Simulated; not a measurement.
**Run report: HF, geometry relaxation**

System: HF.
Method: RKS PBE0-D4/def2-TZVP.

Figures and captions count atoms from 1; the log counts them from 0 in places.

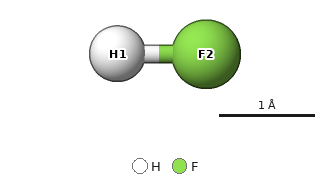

Figure 1. The starting structure (ball-and-stick view, seen on its broad side; atoms are numbered from 1 in the order of the input). Bond lengths as drawn: F–H 0.94 Å.

### Input
```yaml
crystal:
  periodic: [false, false, false]
  atoms:
    - {symbol: H, position_ang: [-1.430918, 0.166220, 0.976832]}
    - {symbol: F, position_ang: [-1.840425, 0.565331, 1.716884]}
basis:
  gaussian: {orbitals: def2-TZVP}
hamiltonian: {xc: pbe0, dispersion: d4}
relax: {f_tol: 0.005, max_steps: 200}
```

Run on 4 threads of Arm Neoverse V1, 23 GiB of memory available, shared host.

Launch command:
```bash
dft run in.yaml --threads 4 --pin off --events-out ev --progress --plain --max-ram 9574MiB
```

### Log
```
Functional definition: PBE0
  name "PBE0"
  cite "Adamo & Barone, J. Chem. Phys. 110, 6158 (1999) doi:10.1063/1.478522"
  cite "Perdew, Burke & Ernzerhof, Phys. Rev. Lett. 77, 3865 (1996) doi:10.1103/PhysRevLett.77.3865"
  parent pbe
  parameter a = 0.25
  parameter kappa = 0.804
  parameter beta = 0.06672455060314922
  exchange = (1 - a)*pbe_x(kappa = kappa, mu = beta*pi^2/3) + a*exact_x
  correlation = pbe_c(beta = beta)
200 factors; their error is unknown
mean field evaluation 1: about -2730.4138 eV, gradient 3.1e1 eV
mean field evaluation 2: about -2729.1001 eV, gradient 4.6e1 eV
mean field evaluation 4: about -2731.7823 eV, gradient 1.3e-1 eV
mean field evaluation 8: about -2731.7950 eV, gradient 1.1e-2 eV
mean field -2731.79495042 eV, -100.3916127506 hartree, gradient 6.9e-6 eV, S^2 0.000000; 0 other end points of the search recorded, 0 dependent functions left out
the calculation of the forces begins
reference -2731.79495907 eV, -100.3916130688 hartree; 5, 5 occupied and 32, 32 virtual orbitals, 200 factors
relax step   1: F+E_penalty+E_count = -2731.79646868 eV  Δ(F+E_penalty+E_count) = +0.000e0 eV  max|allowed force component| = 6.904e-1 eV/Å  Δτ_max = 0.0000 Å  (21 SCF iters, accepted)
these checks for a lower state are left out or cut short: starts, cluster_reference, orbital_swaps, neighbouring_geometries, increment
200 factors; their error is unknown
mean field evaluation 16: about -2731.7887 eV, gradient 1.6e-3 eV
mean field -2731.80139384 eV, -100.3918495421 hartree, gradient 2.5e-5 eV, S^2 0.000000; 0 other end points of the search recorded, 0 dependent functions left out
the calculation of the forces begins
reference -2731.80140232 eV, -100.3918498539 hartree; 5, 5 occupied and 32, 32 virtual orbitals, 200 factors
relax step   2: F+E_penalty+E_count = -2731.80290818 eV  Δ(F+E_penalty+E_count) = -6.439e-3 eV  max|allowed force component| = 1.511e-1 eV/Å  Δτ_max = 0.0060 Å  (25 SCF iters, accepted)
these checks for a lower state are left out or cut short: starts, cluster_reference, orbital_swaps, neighbouring_geometries, increment
200 factors; their error is unknown
mean field -2731.80169952 eV, -100.3918607756 hartree, gradient 2.5e-5 eV, S^2 0.000000; 0 other end points of the search recorded, 0 dependent functions left out
the calculation of the forces begins
reference -2731.80170795 eV, -100.3918610856 hartree; 5, 5 occupied and 32, 32 virtual orbitals, 200 factors
relax step   3: F+E_penalty+E_count = -2731.80321277 eV  Δ(F+E_penalty+E_count) = -3.046e-4 eV  max|allowed force component| = 6.104e-3 eV/Å  Δτ_max = 0.0017 Å  (25 SCF iters, accepted)
these checks for a lower state are left out or cut short: starts, cluster_reference, orbital_swaps, neighbouring_geometries, increment
200 factors; their error is unknown
mean field evaluation 32: about -2731.7890 eV, gradient 2.0e-5 eV
mean field -2731.80169965 eV, -100.3918607806 hartree, gradient 2.5e-5 eV, S^2 0.000000; 0 other end points of the search recorded, 0 dependent functions left out
the calculation of the forces begins
reference -2731.80170809 eV, -100.3918610907 hartree; 5, 5 occupied and 32, 32 virtual orbitals, 200 factors
relax step   4: F+E_penalty+E_count = -2731.80321298 eV  Δ(F+E_penalty+E_count) = -2.085e-7 eV  max|allowed force component| = 4.624e-3 eV/Å  Δτ_max = 0.0001 Å  (25 SCF iters, accepted)
```

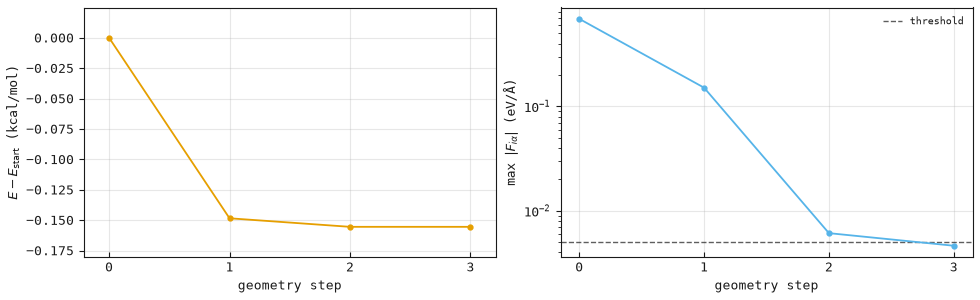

Figure 2. Progress of the relaxation, step by step (the first geometry is step 0 here and step 1 in the log). Over 3 geometry steps the energy falls by 0.16 kcal/mol. The largest force component goes from 0.69 to 0.0046 eV/Å. The largest moves after the best rigid fit, 0.008 Å, are those of H1 and F2. Largest moves by element: H 0.008 Å, F 0.008 Å. Distances before and after: H1–F2 0.935 → 0.920 Å. (Atoms are counted from 1 in the order of the input.)

```
200 factors; their error is unknown
mean field -2731.80169965 eV, -100.3918607806 hartree, gradient 2.5e-5 eV, S^2 0.000000; 1 other end points of the search recorded, 0 dependent functions left out
the calculation of the forces begins
reference -2731.80170809 eV, -100.3918610907 hartree; 5, 5 occupied and 32, 32 virtual orbitals, 200 factors
Total energy: -2731.80322142 eV, -100.3919167044 hartree
Atom 0 at    -1.434220     0.169439     0.982800 Å, force    -0.002559     0.002494     0.004624 eV/Å
Atom 1 at    -1.837123     0.562112     1.710916 Å, force     0.002559    -0.002494    -0.004624 eV/Å
Dipole moment:     0.175521    -0.171065    -0.317198 e Å
```

### Trajectory as extended XYZ (Å, eV, eV/Å), 4 frames, from step=1 to step=4
```
2
Properties=species:S:1:pos:R:3:forces:R:3 step=1 energy=-2731.79647
H    -1.4309    0.1662    0.9768   -0.3820   0.3723   0.6904
F    -1.8404    0.5653    1.7169    0.3820  -0.3723  -0.6904
2
Properties=species:S:1:pos:R:3:forces:R:3 step=2 energy=-2731.80291
H    -1.4335    0.1688    0.9816   -0.0836   0.0815   0.1511
F    -1.8378    0.5628    1.7121    0.0836  -0.0815  -0.1511
2
Properties=species:S:1:pos:R:3:forces:R:3 step=3 energy=-2731.80321
H    -1.4343    0.1695    0.9829    0.0034  -0.0033  -0.0061
F    -1.8371    0.5621    1.7108   -0.0034   0.0033   0.0061
2
Properties=species:S:1:pos:R:3:forces:R:3 step=4 energy=-2731.80321
H    -1.4342    0.1694    0.9828   -0.0026   0.0025   0.0046
F    -1.8371    0.5621    1.7109    0.0026  -0.0025  -0.0046
```

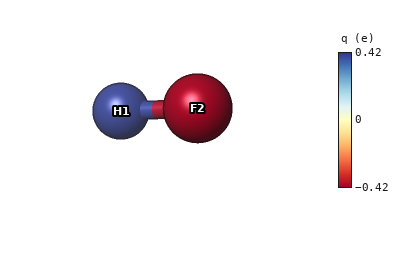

Figure 3. Mulliken charges, as the colour of each atom (ball-and-stick view, seen at a tilt; atoms are numbered from 1 in the order of the input; Mulliken charges depend strongly on the basis). By element: H +0.40 and F −0.40 e.

### Key numbers

- outcome: converged
- total energy: −2731.8032 eV
- mean-field energy: −2731.8017 eV
- dispersion energy: −0.0015 eV
- SCF solution under orbital rotations: stable
- largest force (length of the vector) at the end: 0.006 eV/Å
- dipole moment: 1.93 D
- wall time: 0.55 s (CPU time 1.4 s)
- peak memory: 0.48 GiB
